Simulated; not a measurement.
**LiAs (triplet): correlated methods under varied settings at distance As1–Li2 = 1.937 Å**

What do other methods and options give for LiAs (triplet) at this geometry, and how long do they take?

Computed with an electronic-structure code, Gaussian basis. Level: the settings change from run to run.

70 further runs of the same task are left out: 47 for a known fault of the program, 1 for a mislabelled method, 18 that didn't finish, 4 set aside as unsound or not needed.

## 1. The geometry

The geometry derives from a PBE0/def2-TZVP stationary point (not a proven minimum). One bond is set to the value named and the two fragments are kept rigid. No spin-orbit coupling is included. The filled d shell of As may be among the frozen orbitals whatever the setting's name suggests; the logs give the count.

2 atoms, charge 0, spin multiplicity 3.

Atoms are counted from 1 here; the program's logs count them from 0.

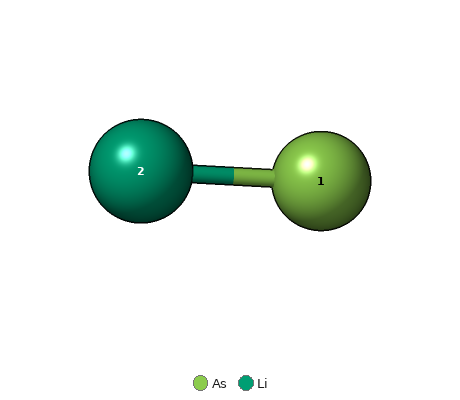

The structure; arsenic green, lithium teal; atoms are numbered from 1 in the order of the file.

## 2. CASSCF(6,4)/def2-SVPD

in.yaml reads:

```yaml
crystal:
  periodic: [false, false, false]
  atoms:
    - {symbol: As, position_ang: [0.000000, 0.000000, 0.000000]}
    - {symbol: Li, position_ang: [0.000000, 0.000000, 1.937000]}
basis:
  gaussian: {orbitals: def2-SVPD, point_charges: [{charge: -0.50, position_ang: [2.919, -0.592, -0.676]}]}
magnetization: {spin_polarized: false, initial_magnetization: 2}
correlation: {active_space: {window: {electrons: 6, orbitals: 4}}}
scf: {lower_state_search: off}
```

Launch:

```bash
> dft run in.yaml --threads 1 --pin off --events-out ev --progress --plain --max-ram 2393MiB
```

Log:

```text
Functional definition: HF
  name "HF"
  cite "Fock, Z. Phys. 61, 126 (1930) doi:10.1007/BF01340294"
  parent pbe
  exchange = exact_x
  correlation = 0
these checks for a lower state are left out or cut short: stability, starts, cluster_reference, orbital_swaps, neighbouring_geometries, increment
529 factors; integrals over basis functions are off by at most 3.4e-4 eV
mean field evaluation 1: about -60989.1485 eV, gradient 6.5e0 eV
mean field evaluation 2: about -60989.1715 eV, gradient 6.6e0 eV
mean field evaluation 4: about -60989.3449 eV, gradient 9.8e-1 eV
mean field evaluation 8: about -60989.3519 eV, gradient 6.1e-3 eV
mean field -60989.35185343 eV, -2241.3173405460 hartree, gradient 1.1e-6 eV, S^2 2.000000; 0 other end points of the search recorded, 0 dependent functions left out
reference -60989.35185343 eV, -2241.3173405460 hartree; 19, 17 occupied and 31, 33 virtual orbitals, 529 factors
state -60989.35213864 eV, -2241.3173510274 hartree
Total energy: -60989.35213864 eV, -2241.3173510274 hartree
Checks for a lower state left out: stability, starts, cluster_reference, orbital_swaps, neighbouring_geometries, increment
```

Run time: 0.99 s. Hardware: 1 thread of Arm Neoverse V1, shared host.

From the report: 16 determinants; active occupations 2.00, 2.00, 1.00, 1.00.

## 3. CASSCF(2,9)/cc-pVDZ

in.yaml reads:

```yaml
crystal:
  periodic: [false, false, false]
  atoms:
    - {symbol: As, position_ang: [0.000000, 0.000000, 0.000000]}
    - {symbol: Li, position_ang: [0.000000, 0.000000, 1.937000]}
basis:
  gaussian: {orbitals: cc-pVDZ}
magnetization: {spin_polarized: false, initial_magnetization: 2}
correlation: {active_space: {window: {electrons: 2, orbitals: 9}}}
```

The command is unchanged.

Log:

```text
Functional definition: HF
  name "HF"
  cite "Fock, Z. Phys. 61, 126 (1930) doi:10.1007/BF01340294"
  parent pbe
  exchange = exact_x
  correlation = 0
459 factors; integrals over basis functions are off by at most 5.8e-4 eV
mean field evaluation 1: about -60996.1783 eV, gradient 5.8e0 eV
mean field evaluation 2: about -60996.2489 eV, gradient 6.0e0 eV
mean field evaluation 4: about -60996.4123 eV, gradient 6.0e-1 eV
mean field evaluation 8: about -60996.4168 eV, gradient 1.7e-1 eV
mean field evaluation 16: about -60996.0202 eV, gradient 3.6e0 eV
mean field evaluation 32: about -60996.4098 eV, gradient 2.1e-1 eV
mean field evaluation 64: about -60995.8432 eV, gradient 6.3e0 eV
mean field -60996.41770528 eV, -2241.5770058122 hartree, gradient 1.5e-6 eV, S^2 2.000000; 9 other end points of the search recorded, 0 dependent functions left out
reference -60996.41770528 eV, -2241.5770058122 hartree; 19, 17 occupied and 22, 24 virtual orbitals, 459 factors
state -60996.58162085 eV, -2241.5830295983 hartree
Total energy: -60996.58162085 eV, -2241.5830295983 hartree
```

Run time: 4.8 s. Hardware: 1 thread of Arm Neoverse V1, shared host.

From the report: 81 determinants; active occupations 0.99, 0.99, 0.00, 0.00, 0.00, 0.00, 0.00, 0.00, 0.00.

## 4. MP2 on UHF/cc-pVDZ

in.yaml reads:

```yaml
crystal:
  periodic: [false, false, false]
  atoms:
    - {symbol: As, position_ang: [0.000000, 0.000000, 0.000000]}
    - {symbol: Li, position_ang: [0.000000, 0.000000, 1.937000]}
basis:
  gaussian: {orbitals: cc-pVDZ}
magnetization: {spin_polarized: true, initial_magnetization: 2}
hamiltonian: {pseudopotentials: {relativity: none}}
correlation: {method: mp2, electrons: all}
```

The command is unchanged.

Log:

```text
Functional definition: HF
  name "HF"
  cite "Fock, Z. Phys. 61, 126 (1930) doi:10.1007/BF01340294"
  parent pbe
  exchange = exact_x
  correlation = 0
459 factors; integrals over basis functions are off by at most 5.8e-4 eV
mean field evaluation 1: about -60996.0942 eV, gradient 5.7e0 eV
mean field evaluation 2: about -60996.1582 eV, gradient 5.8e0 eV
mean field evaluation 4: about -60996.4796 eV, gradient 7.5e-1 eV
mean field evaluation 8: about -60996.5033 eV, gradient 1.6e-1 eV
mean field evaluation 16: about -60986.4918 eV, gradient 1.8e1 eV
mean field evaluation 32: about -60993.9613 eV, gradient 1.4e-6 eV
mean field evaluation 64: about -60992.3589 eV, gradient 2.1e-6 eV
mean field evaluation 96: about -60995.9296 eV, gradient 4.3e0 eV
mean field evaluation 128: about -60996.4849 eV, gradient 2.1e-1 eV
mean field evaluation 160: about -60996.5033 eV, gradient 4.6e-2 eV
mean field evaluation 192: about -60996.2357 eV, gradient 7.0e-6 eV
mean field evaluation 224: about -60996.5018 eV, gradient 2.5e-1 eV
mean field -60996.50550405 eV, -2241.5802323574 hartree, gradient 4.4e-6 eV, S^2 2.007664; 15 other end points of the search recorded, 0 dependent functions left out
reference -60996.50550405 eV, -2241.5802323574 hartree; 19, 17 occupied and 22, 24 virtual orbitals, 459 factors
second order -2.77232212 eV of doubles, -0.00000000 eV of singles
Total energy: -60999.27782617 eV, -2241.6821133160 hartree
```

Run time: 2.6 s. Hardware: 1 thread of Arm Neoverse V1, shared host.

From the report: ⟨S²⟩ of the determinant 2.008 (pure triplet: 2.00).

## 5. CCSD on ROHF/cc-pVDZ

in.yaml reads:

```yaml
crystal:
  periodic: [false, false, false]
  atoms:
    - {symbol: As, position_ang: [0.000000, 0.000000, 0.000000]}
    - {symbol: Li, position_ang: [0.000000, 0.000000, 1.937000]}
basis:
  gaussian: {orbitals: cc-pVDZ}
magnetization: {spin_polarized: false, initial_magnetization: 2}
correlation: {method: ccsd, electrons: outside_noble_gas}
scf: {lower_state_search: off}
```

Launched as before.

Log:

```text
Functional definition: HF
  name "HF"
  cite "Fock, Z. Phys. 61, 126 (1930) doi:10.1007/BF01340294"
  parent pbe
  exchange = exact_x
  correlation = 0
these checks for a lower state are left out or cut short: stability, starts, cluster_reference, orbital_swaps, neighbouring_geometries, increment
459 factors; integrals over basis functions are off by at most 5.8e-4 eV
mean field evaluation 1: about -60996.1783 eV, gradient 5.8e0 eV
mean field evaluation 2: about -60996.2489 eV, gradient 6.0e0 eV
mean field evaluation 4: about -60996.4123 eV, gradient 6.0e-1 eV
mean field evaluation 8: about -60996.4168 eV, gradient 1.7e-1 eV
mean field -60996.41770528 eV, -2241.5770058123 hartree, gradient 1.5e-6 eV, S^2 2.000000; 0 other end points of the search recorded, 0 dependent functions left out
15 core orbitals not correlated: weight in the atoms' cores, before any rotation towards them, 1.000 or more for the frozen orbitals, at most 0.000 for the correlated occupied ones
reference -60996.41770528 eV, -2241.5770058123 hartree; 4, 2 occupied and 22, 24 virtual orbitals, 459 factors
second order -2.02342353 eV of doubles, -0.05287866 eV of singles
cycle   1  -2.41302756 eV  change   -3.4e-1 eV  update   4.5e-2
cycle   2  -2.50874105 eV  change   -9.6e-2 eV  update   1.7e-2
cycle   3  -2.51774759 eV  change   -9.0e-3 eV  update   8.4e-3
cycle   4  -2.51839044 eV  change   -6.4e-4 eV  update   4.5e-3
cycle   5  -2.51789615 eV  change    4.9e-4 eV  update   2.3e-3
cycle   6  -2.51793753 eV  change   -4.1e-5 eV  update   7.8e-4
cycle   7  -2.51800038 eV  change   -6.3e-5 eV  update   3.2e-4
cycle   8  -2.51804923 eV  change   -4.9e-5 eV  update   1.3e-4
cycle   9  -2.51803889 eV  change    1.0e-5 eV  update   7.5e-5
cycle  10  -2.51804735 eV  change   -8.5e-6 eV  update   4.3e-5
cycle  11  -2.51805217 eV  change   -4.8e-6 eV  update   1.9e-5
cycle  12  -2.51805127 eV  change    9.0e-7 eV  update   7.0e-6
Total energy: -60998.93575655 eV, -2241.6695424896 hartree
Checks for a lower state left out: stability, starts, cluster_reference, orbital_swaps, neighbouring_geometries, increment
```

Wall time 0.54 s (1 thread of Arm Neoverse V1, shared host).

From the report: correlation -2.5181 eV; T1 0.021; largest double amplitude 0.03.

## 6. CCSD on UHF/cc-pVDZ

in.yaml reads:

```yaml
crystal:
  periodic: [false, false, false]
  atoms:
    - {symbol: As, position_ang: [0.000000, 0.000000, 0.000000]}
    - {symbol: Li, position_ang: [0.000000, 0.000000, 1.937000]}
basis:
  gaussian: {orbitals: cc-pVDZ}
magnetization: {spin_polarized: true, initial_magnetization: 2}
correlation: {method: ccsd, electrons: outside_noble_gas, diis_vectors: 12}
scf: {lower_state_search: full}
output: {forces: true}
```

Same command.

Log:

```text
Functional definition: HF
  name "HF"
  cite "Fock, Z. Phys. 61, 126 (1930) doi:10.1007/BF01340294"
  parent pbe
  exchange = exact_x
  correlation = 0
459 factors; integrals over basis functions are off by at most 5.8e-4 eV
mean field evaluation 1: about -60996.0942 eV, gradient 5.7e0 eV
mean field evaluation 2: about -60996.1582 eV, gradient 5.8e0 eV
mean field evaluation 4: about -60996.4796 eV, gradient 7.5e-1 eV
mean field evaluation 8: about -60996.5033 eV, gradient 1.6e-1 eV
mean field evaluation 16: about -60996.3592 eV, gradient 1.7e0 eV
mean field evaluation 32: about -60996.5055 eV, gradient 6.1e-5 eV
mean field evaluation 64: about -60993.9612 eV, gradient 1.3e-3 eV
mean field evaluation 96: about -60996.2349 eV, gradient 1.7e-1 eV
mean field evaluation 128: about -60996.4868 eV, gradient 1.9e-1 eV
mean field evaluation 160: about -60984.4900 eV, gradient 1.7e1 eV
mean field evaluation 192: about -60996.5042 eV, gradient 6.8e-2 eV
mean field evaluation 224: about -60996.5020 eV, gradient 2.5e-1 eV
mean field evaluation 256: about -60994.7367 eV, gradient 3.8e0 eV
mean field evaluation 288: about -60985.4750 eV, gradient 1.7e1 eV
mean field evaluation 320: about -60985.7016 eV, gradient 1.9e-2 eV
mean field evaluation 352: about -60993.9613 eV, gradient 1.6e-3 eV
mean field evaluation 384: about -60991.8588 eV, gradient 9.9e-1 eV
mean field evaluation 416: about -60992.3589 eV, gradient 5.3e-4 eV
mean field evaluation 448: about -60991.5848 eV, gradient 2.1e-1 eV
mean field evaluation 480: about -60991.6210 eV, gradient 7.2e0 eV
mean field evaluation 512: about -60984.0940 eV, gradient 2.6e0 eV
mean field evaluation 544: about -60993.7659 eV, gradient 1.0e-3 eV
mean field evaluation 576: about -60992.8956 eV, gradient 1.7e-3 eV
mean field evaluation 608: about -60996.2356 eV, gradient 2.2e-2 eV
mean field evaluation 640: about -60993.9613 eV, gradient 7.9e-3 eV
mean field evaluation 672: about -60993.7654 eV, gradient 1.0e-1 eV
mean field evaluation 704: about -60996.2346 eV, gradient 8.2e-2 eV
mean field evaluation 736: about -60994.5170 eV, gradient 1.8e0 eV
mean field evaluation 768: about -60992.3000 eV, gradient 4.5e-1 eV
mean field evaluation 800: about -60995.4596 eV, gradient 7.0e0 eV
mean field evaluation 832: about -60996.1537 eV, gradient 1.2e0 eV
mean field evaluation 864: about -60996.2296 eV, gradient 4.0e-1 eV
mean field evaluation 896: about -60996.4002 eV, gradient 2.7e-1 eV
mean field evaluation 928: about -60995.3499 eV, gradient 1.6e0 eV
mean field evaluation 960: about -60992.8088 eV, gradient 3.2e-1 eV
mean field evaluation 992: about -60992.3601 eV, gradient 1.7e-1 eV
mean field evaluation 1024: about -60992.5273 eV, gradient 2.3e-3 eV
mean field evaluation 1056: about -60993.9247 eV, gradient 1.6e0 eV
mean field evaluation 1088: about -60994.3748 eV, gradient 5.6e0 eV
mean field evaluation 1120: about -60991.9871 eV, gradient 1.4e0 eV
mean field evaluation 1152: about -60992.4940 eV, gradient 7.1e-1 eV
mean field evaluation 1184: about -60991.2831 eV, gradient 5.8e-2 eV
mean field -60996.50550405 eV, -2241.5802323574 hartree, gradient 4.4e-6 eV, S^2 2.007664; 19 other end points of the search recorded, 0 dependent functions left out
determinant -60996.50550405 eV, -2241.5802323574 hartree, with singles and doubles -60998.94395675 eV, -2241.6698438412 hartree
determinant -60996.23566697 eV, -2241.5703160277 hartree, with singles and doubles -60998.70382730 eV, -2241.6610192468 hartree
determinant -60994.56572161 eV, -2241.5089466676 hartree, with singles and doubles -60996.73002080 eV, -2241.5884831960 hartree
determinant -60993.96126860 eV, -2241.4867334293 hartree, with singles and doubles -60996.11935342 eV, -2241.5660415836 hartree
determinant -60993.76590897 eV, -2241.4795540951 hartree, with singles and doubles -60995.91469029 eV, -2241.5585203523 hartree
determinant -60992.35885067 eV, -2241.4278456565 hartree, with singles and doubles -60994.37730453 eV, -2241.5020224675 hartree
determinant -60996.50550405 eV, -2241.5802323574 hartree, with singles and doubles -60998.94409318 eV, -2241.6698488552 hartree
determinant -60996.23566697 eV, -2241.5703160277 hartree, with singles and doubles -60998.70398615 eV, -2241.6610250844 hartree
15 core orbitals not correlated: weight in the atoms' cores, before any rotation towards them, 1.000 or more for the frozen orbitals, at most 0.000 for the correlated occupied ones
reference -60996.50550405 eV, -2241.5802323574 hartree; 4, 2 occupied and 22, 24 virtual orbitals, 459 factors
second order -1.97474613 eV of doubles, -0.00000000 eV of singles
cycle   1  -2.43858644 eV  change    2.7e-6 eV  update   4.8e-6
cycle   2  -2.43858409 eV  change    2.4e-6 eV  update   3.6e-6
cycle   3  -2.43858377 eV  change    3.2e-7 eV  update   1.7e-6
cycle   4  -2.43858474 eV  change   -9.6e-7 eV  update   5.1e-7
cycle   5  -2.43858490 eV  change   -1.7e-7 eV  update   1.9e-7
cycle   6  -2.43858485 eV  change    5.2e-8 eV  update   8.2e-8
the calculation of the forces begins
Total energy: -60998.94408890 eV, -2241.6698486977 hartree
Atom 0 at     0.000000     0.000000     0.000000 Å, force    -0.000000     0.000000    -5.683387 eV/Å
Atom 1 at     0.000000     0.000000     1.937000 Å, force    -0.000000    -0.000000     5.683387 eV/Å
Dipole moment:    -0.000000     0.000000     1.132613 e Å
```

It took 8 s on 1 thread of Arm Neoverse V1, shared host.

From the report: ⟨S²⟩ of the determinant 2.008 (pure triplet: 2.00); correlation -2.4386 eV; T1 0.019; largest double amplitude 0.03.

(Part 1 of 2 ends here.)
